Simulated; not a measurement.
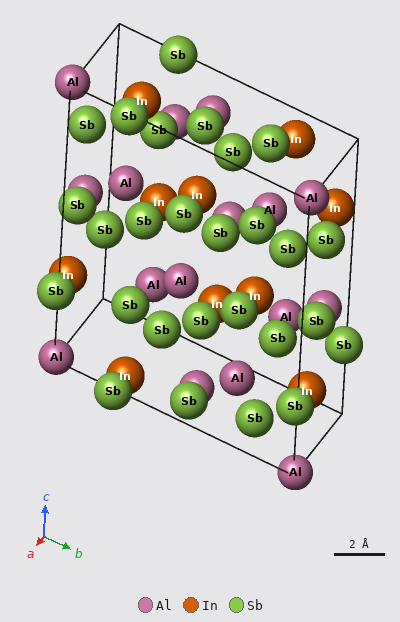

The input geometry (spheres-only view of the cell of the calculation, seen slightly off an axis). An atom can appear more than once, as a periodic image.

Geometry relaxation, with input and output: Al8In8Sb15 (charge +2) (part 1 of 3)

Al8In8Sb15 (defect cell, 31 atoms in the cell, total charge +2), computed with DFT PBE, scalar-relativistic, plane waves, PAW, spin-polarised.

The structure derives from a Materials Project entry. It belongs to a series of runs on one base structure; here: Sb vacancy (site g), charge +2, atoms relaxed at the host's cell.

Output
```
Engine: dft, aarch64-unknown-linux-gnu
Pseudopotentials: kind: paw
Pseudopotential: Al, paw, valence charge 3, recommended cutoff 420 eV (normal), Al.paw
Pseudopotential: In, paw, valence charge 13, recommended cutoff 420 eV (normal), In.paw
Pseudopotential: Sb, paw, valence charge 15, recommended cutoff 420 eV (normal), Sb.paw
Functional definition: PBE
  parameter kappa = 0.804
  parameter beta = 0.06672455060314922
  exchange = pbe_x(kappa = kappa, mu = beta*pi^2/3)
  correlation = pbe_c(beta = beta)
Crystal: 31 atoms, lattice volume = 1059.593 Å³
Basis set: ecut = 420 eV, 20833 PW (Γ), exchange–correlation on 150×150×150 points (8 copies of the dense FFT grid, shifted against one another)
Bands: 212, of which v1, the nominal top of the filled ones, is band 176 counted from 1 (175 counted from 0)
Symmetry: 4 space group operations
Space group: Fmm2 (ITA 42), of the structure as read, at distance tolerance 1.0e-4 Å
Magnetic group: BNS 42.219 (UNI 317), of the structure as read, at distance tolerance 1.0e-4 Å
k-points: 3 of 8 (time reversal used)
Non-local potential: Al, projectors of the file, l = 0: 2, l = 1: 2, l = 2: 1
Non-local potential: In, projectors of the file, l = 0: 2, l = 1: 2, l = 2: 2, l = 3: 2
Non-local potential: Sb, projectors of the file, l = 0: 2, l = 1: 2, l = 2: 2, l = 3: 2
PAW form: soft (Blöchl's): semilocal exchange-correlation on the pseudo side does not see the compensation charge
PAW one-centre angular grid: Al, 110 points (default); XC on 64 Gauss nodes
PAW one-centre angular grid: In, 590 points (default); XC on 64 Gauss nodes
PAW one-centre angular grid: Sb, 590 points (default); XC on 64 Gauss nodes
Initial density: superposition of atomic densities (chi_scale 0.1, normalization cell)
Starting moments: Σ|m| = 1 μB on 4 of 31 sites
Initial wavefunctions: pseudopotential atomic-orbital guess
Functional: x = pbe(κ = 0.804, μ = 0.2195149727645171), c = pbe(β = 0.06672455060314922)
SCF iter   1: F=—  HF=-146366.735382 eV  |F-HF|=—  |Δ(HF+E_count)|=         —  Δρ=1.42e-2 (↑1.40e-2 ↓1.42e-2)  dr2=1.37e1  dr2_m=7.73e-2  M=0.013 μB ∫|m|=0.206 μB  β_m=0.30  ethr=3.10e-3  ⟨swp⟩=6.0  Hψ=4788  notcnv=0  defer=54
preconditioner: auto → Resta (q_TF=auto, 2.269 Å⁻¹)  ε∞=3.1  [insulator: Δε(μ)=0.059 eV  Ē_g=11.052 eV  σ=0.020 eV  W_gap=0.96  n_scr=200 (ndim 8)  ℏωp=16.2 eV  f_vac=0.012  D(μ)=2.98/eV (n_scr^D=12)  ε∞_Penn≈3.1]
spin=Collinear: Resta preconditioning applied to the charge; magnetization (m = ρ↑ − ρ↓) channel mixes plain (no charge-response kernel on spin).
SCF iter   2: F=—  HF=-146364.838212 eV  |F-HF|=—  |Δ(HF+E_count)|=    1.90e0  Δρ=9.84e-3 (↑9.69e-3 ↓9.84e-3)  dr2=5.62e0  dr2_m=3.79e-2  M=0.223 μB ∫|m|=0.274 μB  β_m=0.30  ethr=3.10e-3  ⟨swp⟩=2.0  Hψ=1499  notcnv=0  defer=166
preconditioner: auto → Kerker (q_TF=auto, 2.269 Å⁻¹)  [metal: Δε(μ)=0.016 eV  Ē_g=11.061 eV  σ=0.020 eV  W_gap=0.42  n_scr=200 (ndim 8)  ℏωp=16.2 eV  f_vac=0.015  D(μ)=32.40/eV (n_scr^D=224)]
spin=Collinear: Kerker preconditioning applied to the charge; magnetization (m = ρ↑ − ρ↓) channel mixes plain (no charge-response kernel on spin).
SCF iter   3: F=—  HF=-146363.822924 eV  |F-HF|=—  |Δ(HF+E_count)|=    1.02e0  Δρ=4.27e-3 (↑3.71e-3 ↓4.27e-3)  dr2=1.25e0  dr2_m=1.97e-2  M=0.027 μB ∫|m|=0.141 μB  β_m=0.30  ethr=1.60e-3  ⟨swp⟩=3.2  Hψ=1513  notcnv=0  defer=182
SCF iter   4: F=—  HF=-146363.707063 eV  |F-HF|=—  |Δ(HF+E_count)|=   1.16e-1  Δρ=2.03e-3 (↑1.67e-3 ↓2.03e-3)  dr2=5.14e-1  dr2_m=9.95e-3  M=0.025 μB ∫|m|=0.106 μB  β_m=0.30  ethr=3.56e-4  ⟨swp⟩=2.7  Hψ=1506  notcnv=0  defer=180
SCF iter   5: F=—  HF=-146363.673894 eV  |F-HF|=—  |Δ(HF+E_count)|=   3.32e-2  Δρ=1.27e-3 (↑1.27e-3 ↓1.14e-3)  dr2=8.16e-2  dr2_m=5.02e-3  M=0.034 μB ∫|m|=0.085 μB  β_m=0.30  ethr=1.46e-4  ⟨swp⟩=3.0  Hψ=1534  notcnv=0  defer=180
SCF iter   6: F=—  HF=-146363.674470 eV  |F-HF|=—  |Δ(HF+E_count)|=   5.75e-4  Δρ=7.10e-4 (↑6.33e-4 ↓7.10e-4)  dr2=1.46e-2  dr2_m=2.54e-3  M=0.040 μB ∫|m|=0.076 μB  β_m=0.30  ethr=2.33e-5  ⟨swp⟩=3.0  Hψ=2005  notcnv=0  defer=180
SCF iter   7: F=—  HF=-146363.681964 eV  |F-HF|=—  |Δ(HF+E_count)|=   7.49e-3  Δρ=5.52e-4 (↑4.65e-4 ↓5.52e-4)  dr2=6.90e-3  dr2_m=1.30e-3  M=0.036 μB ∫|m|=0.064 μB  β_m=0.30  ethr=4.16e-6  ⟨swp⟩=2.0  Hψ=1496  notcnv=0  defer=180
Mixer restart at iter 7: flushing history
spin-set hold released at iteration 7 (site moments contracting): the magnetisation degrees of freedom join the quasi-Newton model from the next iteration; the mixer history was flushed
SCF iter   8: F=—  HF=-146363.682059 eV  |F-HF|=—  |Δ(HF+E_count)|=   9.54e-5  Δρ=3.87e-4 (↑3.46e-4 ↓3.87e-4)  dr2=4.85e-3  dr2_m=6.68e-4  M=0.031 μB ∫|m|=0.054 μB  β_m=0.63  ethr=1.96e-6  ⟨swp⟩=1.0  Hψ=1092  notcnv=0  defer=180
preconditioner: auto → Resta (q_TF=auto, 2.269 Å⁻¹)  ε∞=3.2  [insulator: Δε(μ)=0.028 eV  Ē_g=11.003 eV  σ=0.020 eV  W_gap=0.66  n_scr=200 (ndim 8)  ℏωp=16.2 eV  f_vac=0.065  D(μ)=26.62/eV (n_scr^D=176)  ε∞_Penn≈3.2]
spin=Collinear: Resta preconditioning applied to the charge; magnetization (m = ρ↑ − ρ↓) channel mixes plain (no charge-response kernel on spin).
SCF iter   9: F=—  HF=-146363.684801 eV  |F-HF|=—  |Δ(HF+E_count)|=   2.74e-3  Δρ=9.11e-5 (↑9.11e-5 ↓8.76e-5)  dr2=7.59e-4  dr2_m=7.97e-6  M=0.017 μB ∫|m|=0.023 μB  β_m=0.82  ethr=1.38e-6  ⟨swp⟩=3.0  Hψ=2158  notcnv=0  defer=180
SCF iter  10: F=—  HF=-146363.685725 eV  |F-HF|=—  |Δ(HF+E_count)|=   9.25e-4  Δρ=3.55e-5 (↑3.52e-5 ↓3.55e-5)  dr2=2.35e-4  dr2_m=6.55e-7  M=0.011 μB ∫|m|=0.012 μB  β_m=0.81  ethr=2.16e-7  ⟨swp⟩=2.0  Hψ=1456  notcnv=0  defer=180
SCF iter  11: F=—  HF=-146363.685836 eV  |F-HF|=—  |Δ(HF+E_count)|=   1.11e-4  Δρ=1.43e-5 (↑1.23e-5 ↓1.43e-5)  dr2=1.50e-5  dr2_m=4.85e-7  M=0.008 μB ∫|m|=0.009 μB  β_m=0.87  ethr=6.69e-8  ⟨swp⟩=2.0  Hψ=1456  notcnv=0  defer=180
SCF iter  12: F=-146363.685852 eV  HF=-146363.685853 eV  |F-HF|=1.06e-6  |Δ(HF+E_count)|=   1.69e-5  Δρ=4.94e-6 (↑4.94e-6 ↓4.56e-6)  dr2=3.05e-6  dr2_m=5.06e-8  M=0.006 μB ∫|m|=0.007 μB  ethr=4.26e-9  ⟨swp⟩=19.3  Hψ=11397  notcnv=0
WARN: the starting moments were not kept: the SCF closed with an absolute magnetisation of 6.6e-3 μB, where they sum to 1 μB in size (4 sites). That is at most 0.1 of that sum. Measured as dr2_m measures the in/out step, that magnetisation stands 3.2e-7 eV from none, at or under the dr2_threshold of 1.6e-5 eV: it is no larger than a step whose dr2_m would equal this threshold. The system may hold no moment; this SCF shows only that its start led to no more than that. To try another start: raise the starting moments (crystal.atoms[].spin, magnetization.per_species, magnetization.initial_magnetization, or on a non-collinear deck that types none of these the spinor_matrix: blocks that start its atoms; where the total moment is fixed, keep their sum and leave initial_magnetization as it is; typed ones take the place of any that the run laid by itself, positive ones on a crystal's lanthanoids without a Hubbard term where scf.initial_density.shell_occupations: [] is typed) or, if the notice of its spin-set hold's release reads "site moments contracting" or "site moments show no strong build", lengthen the hold (scf.mixing.spin_hold: { on: { confirm: 4 } }). Each may lead to a state that holds a moment. A second SCF, from the converged charge density, with the starting moments and any scf.initial_density.shell_occupations laid on it anew, would have followed, and was not run: the deck does not ask for one (magnetization.retry_lost_moments is false, the default). To let it run, set magnetization.retry_lost_moments: true and run the deck again, where that key's refused combinations let it; where memory then withholds it, that run's warning says so.
SCF 1 converged in 12 iterations: F = -146363.685852 eV  dr2 = 3.05e-6
  greatest PAW one-centre occupation: 0.995 electrons in one spin orbital (limit 2), on the Sb atom at site 21 (counted from 0), in its partial waves of l = 2
relax step   1: F+E_penalty+E_count = -146363.68585227 eV  Δ(F+E_penalty+E_count) = +0.000e0 eV  max|allowed force component| = 9.909e-2 eV/Å  Δτ_max = 0.0000 Å  (12 SCF iters, dr2 threshold 1.56e-5 eV, accepted)
Initial density: handed on by an earlier stage of this run
Starting moments: Σ|m| = 1 μB on 4 of 31 sites; this step starts from the density that it was given
Initial wavefunctions: those handed on with the density
iter 1 solved again at ethr=2.27e-6 eV; its pass at ethr=3.10e-3 eV (dr2=7.98e-3 eV) is discarded
SCF iter   1: F=—  HF=-146363.691517 eV  |F-HF|=—  |Δ(HF+E_count)|=         —  Δρ=6.39e-4 (↑4.60e-4 ↓6.39e-4)  dr2=8.40e-3  dr2_m=3.53e-4  M=0.003 μB ∫|m|=0.012 μB  β_m=0.30  ethr=2.27e-6  ⟨swp⟩=3.0  Hψ=3548  notcnv=0  defer=180
preconditioner: auto → Resta (q_TF=auto, 2.269 Å⁻¹)  ε∞=3.2  [insulator: Δε(μ)=0.043 eV  Ē_g=10.991 eV  σ=0.020 eV  W_gap=0.86  n_scr=200 (ndim 8)  ℏωp=16.2 eV  f_vac=0.069  D(μ)=13.11/eV (n_scr^D=54)  ε∞_Penn≈3.2]
spin=Collinear: Resta preconditioning applied to the charge; magnetization (m = ρ↑ − ρ↓) channel mixes plain (no charge-response kernel on spin).
SCF iter   2: F=—  HF=-146363.690332 eV  |F-HF|=—  |Δ(HF+E_count)|=   1.18e-3  Δρ=4.24e-4 (↑3.08e-4 ↓4.24e-4)  dr2=3.30e-3  dr2_m=1.82e-4  M=0.002 μB ∫|m|=0.010 μB  β_m=0.55  ethr=2.27e-6  ⟨swp⟩=2.0  Hψ=1170  notcnv=0  defer=180
SCF iter   3: F=—  HF=-146363.690043 eV  |F-HF|=—  |Δ(HF+E_count)|=   2.89e-4  Δρ=8.32e-5 (↑7.66e-5 ↓8.32e-5)  dr2=2.41e-4  dr2_m=8.30e-6  M=0.001 μB ∫|m|=0.004 μB  β_m=0.71  ethr=9.41e-7  ⟨swp⟩=2.0  Hψ=1904  notcnv=0  defer=180
SCF iter   4: F=—  HF=-146363.690067 eV  |F-HF|=—  |Δ(HF+E_count)|=   2.43e-5  Δρ=1.83e-5 (↑1.83e-5 ↓1.79e-5)  dr2=4.26e-5  dr2_m=7.14e-8  M=0.001 μB ∫|m|=0.002 μB  β_m=0.69  ethr=6.85e-8  ⟨swp⟩=2.0  Hψ=1445  notcnv=0  defer=180
SCF iter   5: F=—  HF=-146363.690454 eV  |F-HF|=—  |Δ(HF+E_count)|=   3.87e-4  Δρ=7.46e-6 (↑6.72e-6 ↓7.46e-6)  dr2=4.03e-6  dr2_m=5.76e-8  M=0.000 μB ∫|m|=0.001 μB  β_m=0.78  ethr=1.21e-8  ⟨swp⟩=2.0  Hψ=1366  notcnv=0  defer=180
SCF iter   6: F=—  HF=-146363.690456 eV  |F-HF|=—  |Δ(HF+E_count)|=   2.01e-6  Δρ=3.29e-6 (↑3.05e-6 ↓3.29e-6)  dr2=1.09e-6  dr2_m=7.02e-9  M=0.000 μB ∫|m|=0.000 μB  β_m=0.82  ethr=1.15e-9  ⟨swp⟩=2.0  Hψ=1456  notcnv=0  defer=180
SCF iter   7: F=—  HF=-146363.690457 eV  |F-HF|=—  |Δ(HF+E_count)|=   5.44e-7  Δρ=9.37e-7 (↑9.19e-7 ↓9.37e-7)  dr2=1.11e-7  dr2_m=2.03e-10  M=0.000 μB ∫|m|=0.000 μB  β_m=0.84  ethr=3.11e-10  ⟨swp⟩=2.0  Hψ=1456  notcnv=0  defer=180
SCF iter   8: F=-146363.690457 eV  HF=-146363.690457 eV  |F-HF|=1.60e-9  |Δ(HF+E_count)|=   7.22e-8  Δρ=3.59e-7 (↑3.59e-7 ↓3.58e-7)  dr2=2.01e-8  dr2_m=3.56e-11  M=0.000 μB ∫|m|=0.000 μB  ethr=2.85e-11  ⟨swp⟩=16.0  Hψ=8424  notcnv=0
the starting moments were not kept: the SCF closed with an absolute magnetisation of 5.0e-5 μB, where they sum to 1 μB in size (4 sites). That is at most 0.1 of that sum. Measured as dr2_m measures the in/out step, that magnetisation stands 1.8e-11 eV from none, at or under the dr2_threshold of 1.0e-7 eV: it is no larger than a step whose dr2_m would equal this threshold.
SCF 2 converged in 8 iterations: F = -146363.690457 eV  dr2 = 2.01e-8
relax step   2: F+E_penalty+E_count = -146363.69045706 eV  Δ(F+E_penalty+E_count) = -4.605e-3 eV  max|allowed force component| = 9.120e-2 eV/Å  Δτ_max = 0.0391 Å  (8 SCF iters, accepted)
SCF iter   1: F=—  HF=-146363.693615 eV  |F-HF|=—  |Δ(HF+E_count)|=         —  Δρ=1.99e-4 (↑1.96e-4 ↓1.99e-4)  dr2=1.23e-3  dr2_m=4.11e-6  M=0.000 μB ∫|m|=0.003 μB  β_m=0.30  ethr=3.42e-6  ⟨swp⟩=3.5  Hψ=3227  notcnv=0  defer=180
preconditioner: auto → Resta (q_TF=auto, 2.269 Å⁻¹)  ε∞=3.2  [insulator: Δε(μ)=0.039 eV  Ē_g=10.993 eV  σ=0.020 eV  W_gap=0.83  n_scr=200 (ndim 8)  ℏωp=16.2 eV  f_vac=0.069  D(μ)=15.72/eV (n_scr^D=78)  ε∞_Penn≈3.2]
spin=Collinear: Resta preconditioning applied to the charge; magnetization (m = ρ↑ − ρ↓) channel mixes plain (no charge-response kernel on spin).
SCF iter   2: F=—  HF=-146363.693430 eV  |F-HF|=—  |Δ(HF+E_count)|=   1.85e-4  Δρ=1.31e-4 (↑1.29e-4 ↓1.31e-4)  dr2=5.08e-4  dr2_m=2.17e-6  M=0.000 μB ∫|m|=0.002 μB  β_m=0.56  ethr=3.50e-7  ⟨swp⟩=1.0  Hψ=1464  notcnv=0  defer=180
SCF iter   3: F=—  HF=-146363.693383 eV  |F-HF|=—  |Δ(HF+E_count)|=   4.65e-5  Δρ=2.57e-5 (↑2.57e-5 ↓2.54e-5)  dr2=2.78e-5  dr2_m=1.09e-7  M=0.000 μB ∫|m|=0.001 μB  β_m=0.76  ethr=1.45e-7  ⟨swp⟩=2.0  Hψ=2024  notcnv=0  defer=180
SCF iter   4: F=—  HF=-146363.693758 eV  |F-HF|=—  |Δ(HF+E_count)|=   3.75e-4  Δρ=4.13e-6 (↑4.13e-6 ↓4.03e-6)  dr2=1.90e-6  dr2_m=4.01e-9  M=0.000 μB ∫|m|=0.000 μB  β_m=0.78  ethr=7.92e-9  ⟨swp⟩=2.0  Hψ=1454  notcnv=0  defer=180
SCF iter   5: F=—  HF=-146363.693758 eV  |F-HF|=—  |Δ(HF+E_count)|=   4.81e-7  Δρ=2.02e-6 (↑2.02e-6 ↓2.00e-6)  dr2=5.04e-7  dr2_m=1.06e-9  M=0.000 μB ∫|m|=0.000 μB  β_m=0.80  ethr=5.42e-10  ⟨swp⟩=2.0  Hψ=1443  notcnv=0  defer=180
SCF iter   6: F=-146363.693759 eV  HF=-146363.693759 eV  |F-HF|=1.83e-8  |Δ(HF+E_count)|=   1.51e-7  Δρ=8.50e-7 (↑8.29e-7 ↓8.50e-7)  dr2=7.24e-8  dr2_m=1.67e-10  M=0.000 μB ∫|m|=0.000 μB  ethr=2.85e-11  ⟨swp⟩=13.7  Hψ=8910  notcnv=0
the starting moments were not kept: the SCF closed with an absolute magnetisation of 6.7e-5 μB, where they sum to 1 μB in size (4 sites). That is at most 0.1 of that sum. Measured as dr2_m measures the in/out step, that magnetisation stands 5.6e-11 eV from none, at or under the dr2_threshold of 1.0e-7 eV: it is no larger than a step whose dr2_m would equal this threshold.
SCF 3 converged in 6 iterations: F = -146363.693759 eV  dr2 = 7.24e-8
relax step   3: F+E_penalty+E_count = -146363.69375860 eV  Δ(F+E_penalty+E_count) = -3.302e-3 eV  max|allowed force component| = 9.142e-3 eV/Å  Δτ_max = 0.0129 Å  (6 SCF iters, accepted)
```

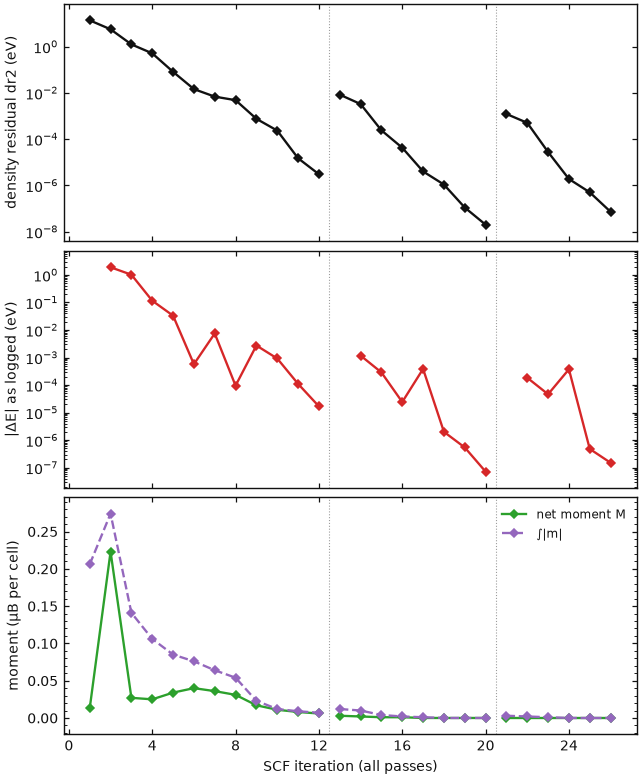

Convergence of the self-consistent field: density residual dr2, size of the energy change and magnetic moment against the SCF iteration. The dotted lines part the SCF passes of the relaxation: geometry steps, rejected trials and re-solves on a re-selected basis. The passes take 12, 8 and 6 iterations. The net moment starts and ends at 0.0 μB per cell, and ∫|m| falls to zero.

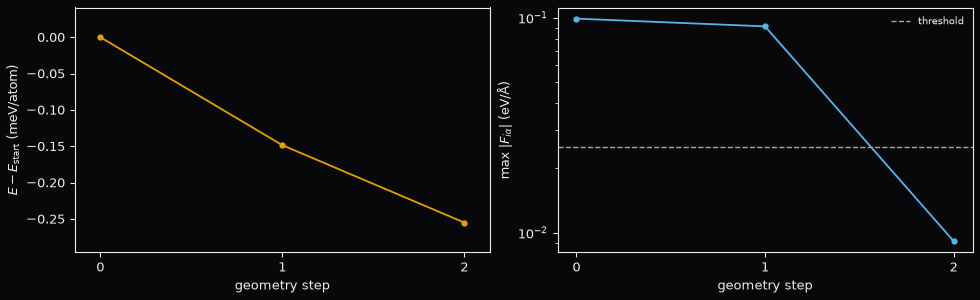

Progress of the relaxation, step by step (the first geometry is step 0 here and step 1 in the log).

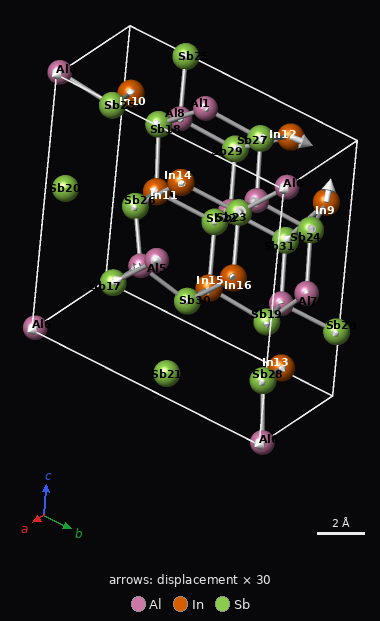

The starting structure with the displacements as white arrows, magnified 30 times (ball-and-stick view of the cell of the calculation, seen slightly off an axis). The largest moves, 0.035 Å, are those of In9 and In12. Largest moves by element: In 0.035 Å, Al 0.019 Å, Sb 0.018 Å. The cell doesn't change. Distances before and after: Al3–Sb22 2.719 → 2.706 Å, In12–Sb27 2.916 → 2.925 Å, In11–Sb22 2.872 → 2.880 Å, Al3–Sb24 2.706 → 2.712 Å. The energy falls by 0.3 meV per atom in 2 geometry steps. The largest force component goes from 0.099 to 0.0091 eV/Å. (Atoms are counted from 1 in the order of the input.)

```
SCF converged after 6 iterations
Magnetization: 0.0000 μB (175.5000 up, 175.5000 down)
Absolute magnetization: 0.0001 μB (∫|ρ↑−ρ↓|, with the PAW one-centre terms)
Spin contamination: 0.0000 ħ² per cell (⟨S²⟩ above its minimum at these occupations)
Per-site moments (μB) at R_I (Å): [(-9.879290322871313e-8, 1.1235920589514872), (-9.879290325095135e-8, 1.1235920589514867), (2.642165855686212e-7, 1.1161859575085857), (-1.2562018206568922e-6, 1.0925083971660463), (2.642165852999249e-7, 1.1161859575085857), (-1.2562018204664504e-6, 1.0925083971660465), (-9.879290323379664e-8, 1.123592058951487), (-9.879290322465952e-8, 1.1235920589514867), (1.93751056452321e-7, 1.2066438345811712), (6.405801847598875e-8, 1.1729831679369904), (-8.951880624835241e-8, 1.1818965536977037), (1.9375105682517504e-7, 1.2066438345811712), (6.405801861722165e-8, 1.1729831679369904), (6.405801869429107e-8, 1.1729831679369909), (-8.951880612442368e-8, 1.1818965536977037), (6.405801907162311e-8, 1.1729831679369904), (5.673133559458469e-7, 1.0925083971660463), (2.594443232237656e-7, 1.1235920589514867), (2.594443235657849e-7, 1.1235920589514867), (9.48079467163198e-7, 1.1271886496866395), (9.480794672591422e-7, 1.1271886496866395), (9.418082679592434e-7, 1.1161859575085857), (5.673133562248604e-7, 1.0925083971660465), (4.0731055544147443e-7, 1.1187202063593868), (7.845128931660114e-7, 1.1002783725894107), (7.845128929960154e-7, 1.1002783725894112), (4.0731055554605426e-7, 1.1187202063593868), (7.845128934175068e-7, 1.1002783725894107), (4.073105552057054e-7, 1.1187202063593862), (7.845128932939323e-7, 1.1002783725894112), (4.0731055544619235e-7, 1.1187202063593864)]
Free energy (F): -146363.693759 eV
Harris-Foulkes:  -146363.693759 eV  (|F-HF|=1.83e-8)
Internal energy: -146363.690623 eV  (E = F + TS)
E sigma→0 (E₀):  -146363.692191 eV
Entropy (-TS):   -0.003136 eV (-0.101 meV/atom)
Fermi energy:    5.422181 eV
--- Per-component energies (eV) ---
  E_band       = -3857.896874
  E_kinetic    = 5185.704979
  E_local      = -41946.477832  (includes V_loc(G=0)·N_el)
  E_nonlocal   = 8460.112878
  E_hartree    = 18383.964021
  E_xc         = -4080.804241
  E_vxc        = -2422.313749  (∫ρ·V_xc dr)
  E_paw        = -105622.738269  (= ΣΔE_a)
  E_vpaw       = -9902.848711  (= ΣTr[D̂ρ^β])
  E_aug_tail   = 0.000167  (compensation charges beyond the density's cutoff)
  E_ewald      = -26743.452326
  E_smearing   = -0.003136  (= −TS)
  E_closure    = -0.000000  (closes the sum)
  E_deformation_potential = 22.660205  (in the stress; not in F)
  Σ components = -146363.693759   (vs F -146363.693759, Δ=0.00e0)
```

Run time: the PBE relaxation behind this (31 atoms in its input) took 4.5 min of wall time on 4 threads of Arm Neoverse V1, with a peak memory of 4.3 GiB. The command was `dft run input.yaml --threads 4 --pin off --max-ram 10240MiB --backend cpu --events-out ev --progress --plain --runs-dir out`. The machine was shared, so the time is rough. The program was a development build.
